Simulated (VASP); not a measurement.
# Which magnetic order does NaFeO2 take?, part 2 of 2

Aim: compare collinear orders of NaFeO2. The start is a cell from a database of measured crystal structures.

VASP 6.6.1, plane waves and PAW; the level of theory is named at each step.

So far. Step 2 (Magnetic order, 4 atoms, start order ferro): The largest moment at the end is 4.35 μB, and the moments of the cell sum to 5.00 μB.

The database entry behind the starting cell differs from later determinations by our own check (an axis about 1.0 % short against later determinations), so it need not match the best structure at ambient conditions.

### Step 4. Magnetic order, 8 atoms, start order antiferro q=(0,0,1/2)

Level of this step: PBE, DFT+U (Fe d 4.5 eV), spin-polarised, from moments of both signs; plane waves and PAW (Na_pv, Fe, O) (VASP).

File INCAR:

```
SYSTEM = NaFeO2
PREC = Accurate
ENCUT = 480
EDIFF = 1E-06
NELM = 150
ISMEAR = -1
SIGMA = 0.05
LREAL = .FALSE.
ALGO = Normal
GGA = PE
NBANDS = 36
ISPIN = 2
MAGMOM = 0 0 4 -4 0 0 0 0
LDAU = .TRUE.
LDAUTYPE = 2
LDAUL = -1 2 -1
LDAUU = 0 4.5 0
LDAUJ = 0 0 0
LDAUPRINT = 1
LASPH = .TRUE.
LMAXMIX = 4
LORBIT = 11
LWAVE = .FALSE.
LCHARG = .FALSE.
KPAR = 4
AMIX = 0.2
BMIX = 1E-04
AMIX_MAG = 0.8
BMIX_MAG = 1E-04
```

File POSCAR:

```
NaFeO2
1.0
    1.5093688722      0.8714345246      5.3113564630
   -1.5093688722      0.8714345246      5.3113564630
    0.0000000000     -3.4857380986     10.6227129260
Na Fe O
2 2 4
Direct
    0.0000000000      0.0000000000      0.0000000000
    0.0000000000      0.0000000000      0.5000000000
    0.5000000000      0.5000000000      0.2500000000
    0.5000000000      0.5000000000      0.7500000000
    0.7780000000      0.7780000000      0.3890000000
    0.7780000000      0.7780000000      0.8890000000
    0.2220000000      0.2220000000      0.1110000000
    0.2220000000      0.2220000000      0.6110000000
```

File KPOINTS:

```
Automatic mesh
0
Gamma
10 10 5
0 0 0
```

PAW data sets: Na_pv, Fe and O (PBE family, release 64).

Started as:

```sh
$ mpirun -np 4 vasp_std
```

What it wrote:

```text
[banner, memory and clock lines left out]
running    4 mpi-ranks, on    1 nodes
[...]
LDA part: xc-table for (Slater+PW92), standard interpolation
|                                                                             |
|           W    W    AA    RRRRR   N    N  II  N    N   GGGG   !!!           |
|           W    W   A  A   R    R  NN   N  II  NN   N  G    G  !!!           |
|           W    W  A    A  R    R  N N  N  II  N N  N  G       !!!           |
|           W WW W  AAAAAA  RRRRR   N  N N  II  N  N N  G  GGG   !            |
|           WW  WW  A    A  R   R   N   NN  II  N   NN  G    G                |
|           W    W  A    A  R    R  N    N  II  N    N   GGGG   !!!           |
|                                                                             |
|     Your reciprocal lattice and k-lattice belong to different lattice       |
|     classes:                                                                |
|                                                                             |
|        The reciprocal lattice is base-centered monoclinic,                  |
|        whereas your k-lattice is rhombohedral (trigonal).                   |
|                                                                             |
|     Results are often still useful ...                                      |
|                                                                             |

 POSCAR, INCAR and KPOINTS ok, starting setup
[...]
entering main loop
       N       E                     dE             d eps       ncg     rms          rms(c)
DAV:   1     0.671896694827E+03    0.67190E+03   -0.25048E+04 21008   0.180E+03
DAV:   2     0.614972498881E+02   -0.61040E+03   -0.57567E+03 20948   0.489E+02
DAV:   3    -0.523372627334E+02   -0.11383E+03   -0.11011E+03 24848   0.215E+02
DAV:   4    -0.589188182701E+02   -0.65816E+01   -0.65340E+01 23228   0.557E+01
[...]
DAV:  18    -0.453391784415E+02    0.64117E-06   -0.13447E-05 26440   0.311E-02    0.135E-02
DAV:  19    -0.453391770611E+02    0.13804E-05   -0.40251E-06 17240   0.320E-02    0.948E-03
DAV:  20    -0.453391765414E+02    0.51977E-06   -0.87517E-07 10512   0.862E-03
   1 F= -.45339177E+02 E0= -.45339177E+02  d E =-.740935E-09  mag=    -0.0000
```

It took 16 min on 4 MPI ranks of Intel Xeon Platinum 8375C at 2.90GHz (Ice Lake), shared host; peak memory 3.4 GiB.

Parts of OUTCAR (step 4):

```text
  Total        9.8625187     10.7355901      9.1102566      0.0000000      0.1209050      0.0000000
  in kB      188.4870755    205.1727386    174.1102518      0.0000000      2.3106697      0.0000000
  external PRESSURE =     189.2566886 kB  Pullay stress =       0.0000000 kB

 POSITION                                       TOTAL-FORCE (eV/Angst)
 -----------------------------------------------------------------------------------
      0.00000      0.00000      0.00000        -0.000000     -0.000000     -0.000000
      0.00000     -1.74287      5.31136        -0.000000     -0.000000     -0.000000
      0.00000     -0.00000      7.96703        -0.000000     -0.000000     -0.000000
      0.00000     -1.74287     13.27839         0.000000     -0.000000     -0.000000
      0.00000     -0.00000     12.39671        -0.000000     -0.036701     -3.568314
      0.00000     -1.74287     17.70806        -0.000000     -0.036701     -3.568314
      0.00000     -0.00000      3.53736        -0.000000      0.036701      3.568314
      0.00000     -1.74287      8.84872        -0.000000      0.036701      3.568314
 -----------------------------------------------------------------------------------
    total drift:                                0.000000     -0.000000      0.000000

  FREE ENERGIE OF THE ION-ELECTRON SYSTEM (eV)
  ---------------------------------------------------
  free  energy   TOTEN  =       -45.3391765414 eV

  energy  without entropy=      -45.3391765406  energy(sigma->0) =      -45.33917654

 magnetization (x)
# of ion       s       p       d       tot
------------------------------------------
    1        0.000   0.000   0.000   0.000
    2        0.000   0.000   0.000   0.000
    3        0.016   0.018   4.234   4.269
    4       -0.016  -0.018  -4.234  -4.269
    5        0.005   0.073   0.000   0.078
    6       -0.005  -0.073   0.000  -0.078
    7        0.005   0.073   0.000   0.078
    8       -0.005  -0.073   0.000  -0.078
--------------------------------------------------
tot          0.000   0.000   0.000   0.000

[... 3 further parts left out ...]
[key lines of the parts left out:]
E-fermi :   4.8267
```

The magnetic state follows from one typed start and may not be the lowest.

Spin moment in the PAW sphere by atom:

```csv
atom,spin moment in the PAW sphere (μB)
Na1,0.00
Na2,0.00
Fe3,4.27
Fe4,-4.27
O5,0.08
O6,-0.08
O7,0.08
O8,-0.08
```

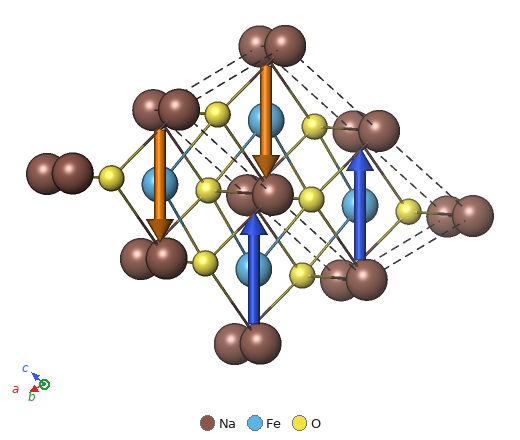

Spin moment in the PAW sphere as arrows, the longest 4.27 μB. Up and down stand for the sign. Arrows give size and sign along the axis of quantisation, drawn up and down the page. The two directions have two colours. Bonds to atoms that aren't drawn are left out. 2×1×1 cells are drawn. Some periodic images of atoms are drawn too.

The largest moment at the end is 4.27 μB, and the moments of the cell sum to 0.00 μB.

### Step 5. Magnetic order, 8 atoms, start order antiferro q=(1/2,1/2,1/2)

INCAR is that of step 4.

File POSCAR:

```
NaFeO2
1.0
    3.0187377444      1.7428690492     10.6227129260
    0.0000000000      1.7428690492     10.6227129260
    1.5093688722     -0.8714345247     10.6227129260
Na Fe O
2 2 4
Direct
    0.0000000000      0.0000000000      0.0000000000
    0.5000000000      0.0000000000      0.0000000000
    0.7500000000      0.5000000000      0.5000000000
    0.2500000000      0.5000000000      0.5000000000
    0.6110000000      0.7780000000      0.7780000000
    0.1110000000      0.7780000000      0.7780000000
    0.8890000000      0.2220000000      0.2220000000
    0.3890000000      0.2220000000      0.2220000000
```

File KPOINTS:

```
Automatic mesh
0
Gamma
5 10 10
0 0 0
```

Started as:

```sh
$ mpirun -np 4 vasp_std
```

What it wrote:

```text
[banner, memory and clock lines left out]
running    4 mpi-ranks, on    1 nodes
[...]
LDA part: xc-table for (Slater+PW92), standard interpolation
 POSCAR, INCAR and KPOINTS ok, starting setup
[...]
entering main loop
       N       E                     dE             d eps       ncg     rms          rms(c)
DAV:   1     0.670716196857E+03    0.67072E+03   -0.25019E+04  8688   0.180E+03
DAV:   2     0.606148970804E+02   -0.61010E+03   -0.57402E+03  8708   0.487E+02
DAV:   3    -0.524744188062E+02   -0.11309E+03   -0.10923E+03 10120   0.215E+02
DAV:   4    -0.588548061360E+02   -0.63804E+01   -0.63370E+01  9600   0.550E+01
[...]
DAV:  19    -0.451751178889E+02    0.14329E-05   -0.68610E-06 10084   0.245E-02    0.707E-03
DAV:  20    -0.451751168229E+02    0.10660E-05   -0.14979E-06  6632   0.252E-02    0.384E-03
DAV:  21    -0.451751166328E+02    0.19007E-06   -0.13712E-06  4872   0.735E-03
 soft stop encountered!  aborting job ...
```

Wall time 26 min (4 MPI ranks).

The run was stopped at its time limit, and its numbers are not used.

### Step 6. Spin-orbit coupling

This step: PBE, DFT+U (Fe d 4.5 eV), spin-orbit coupling, spin-polarised from an antiferromagnetic start; plane waves and PAW (Na_pv, Fe, O) (VASP 6.6.1).

SAXIS turns the moments; symmetry is off, so that every direction uses the same k-points.

File INCAR:

```
SYSTEM = NaFeO2
PREC = Accurate
ENCUT = 480
EDIFF = 1E-07
NELM = 150
ISMEAR = -1
SIGMA = 0.05
LREAL = .FALSE.
ALGO = Normal
GGA = PE
LNONCOLLINEAR = .TRUE.
MAGMOM = 0 0 0 0 0 0 0 0 4.269 0 0 -4.269 0 0 0.078 0 0 -0.078 0 0 0.078 0 0 -0.078
NBANDS = 70
GGA_COMPAT = .FALSE.
LASPH = .TRUE.
LSORBIT = .TRUE.
LORBMOM = .TRUE.
ISYM = -1
LDAU = .TRUE.
LDAUTYPE = 2
LDAUL = -1 2 -1
LDAUU = 0 4.5 0
LDAUJ = 0 0 0
LDAUPRINT = 1
LMAXMIX = 4
LORBIT = 11
LWAVE = .FALSE.
LCHARG = .FALSE.
KPAR = 4
AMIX = 0.2
BMIX = 1E-04
AMIX_MAG = 0.8
BMIX_MAG = 1E-04
SAXIS = 0 -0 1
ISIF = 0
```

File POSCAR:

```
NaFeO2
1.0
    1.5093688722      0.8714345246      5.3113564630
   -1.5093688722      0.8714345246      5.3113564630
    0.0000000000     -3.4857380986     10.6227129260
Na Fe O
2 2 4
Direct
    0.0000000000      0.0000000000      0.0000000000
    0.0000000000      0.0000000000      0.5000000000
    0.5000000000      0.5000000000      0.2500000000
    0.5000000000      0.5000000000      0.7500000000
    0.7780000000      0.7780000000      0.3890000000
    0.7780000000      0.7780000000      0.8890000000
    0.2220000000      0.2220000000      0.1110000000
    0.2220000000      0.2220000000      0.6110000000
```

File KPOINTS:

```
Automatic mesh
0
Gamma
8 8 4
0 0 0
```

Started as:

```sh
$ mpirun -np 4 vasp_ncl
```

What it wrote:

```text
[banner, memory and clock lines left out]
running    4 mpi-ranks, on    1 nodes
[...]
LDA part: xc-table for (Slater+PW92), standard interpolation
 [... a notice as in an earlier step ...]

 POSCAR, INCAR and KPOINTS ok, starting setup
[...]
entering main loop
       N       E                     dE             d eps       ncg     rms          rms(c)
DAV:   1     0.763357054928E+03    0.76336E+03   -0.23668E+04 36918   0.186E+03
DAV:   2     0.114029010079E+03   -0.64933E+03   -0.60269E+03 36222   0.540E+02
DAV:   3    -0.431178055112E+02   -0.15715E+03   -0.14554E+03 42146   0.256E+02
DAV:   4    -0.590787046219E+02   -0.15961E+02   -0.15713E+02 42698   0.865E+01
 hard stop encountered!  aborting job ...
 [... a notice as in an earlier step ...]

 soft stop encountered!  aborting job ...
```

Elapsed: 9.6 min, on 4 MPI ranks.

The run was stopped at its time limit, and its numbers are not used.

### Step 7. Summary

This step: collinear magnetic orders, PBE, DFT+U (Fe d 4.5 eV); plane waves and PAW (VASP 6.6.1).

No new run; the numbers come from the runs before.

This step gave:

```
mean moment in the lowest run : 4.269 μB
```

Orders, by row:

```csv
order,signs,energy above the lowest (meV/magnetic atom),total moment (μB),mean moment on carriers (μB),gap on the mesh (eV),"signs at the end, of the atoms given a moment"
ferro,+,83.54,5,4.35,1.716,+
"antiferro q=(0,0,1/2)",+-,0,0,4.269,1.963,+-
```

### Step 8. Results

| Quantity | Value |
| --- | --- |
| lowest order | antiferro q=(0,0,1/2) |
| mean moment in the lowest run | 4.27 μB |

In words: The lowest run started as antiferro q=(0,0,1/2) and holds 4.27 μB on average over the atoms that were given a moment; the next state, from ferro, lies 83.5 meV a magnetic atom higher. It ends with the signs +- and a net moment of 0.00 μB a cell: opposed moments that cancel. The cell was not relaxed for each state; their pressures run from 18.9 to 20.0 GPa, which can move the order. Only these collinear orders were tried, and their comparison leaves spin-orbit coupling out.

[Lines on the potential files, build, host, timing and source positions are cut from VASP's logs without a mark.]

[Logs are printed without paths, hosts, clocks, repeated set-up lines and the standing remarks that a program may print on its own settings, such as how far it seeks lower states.]

[Hosts, paths, dates, database ids (printed as entryN), source tags and the programs' standing remarks are cut or masked in the printed files.]

[Runs that stopped without an error message from VASP are left out.]

[In band tables of VASP the shares of atoms and orbitals are scaled to a sum of 1 inside the atoms' spheres.]
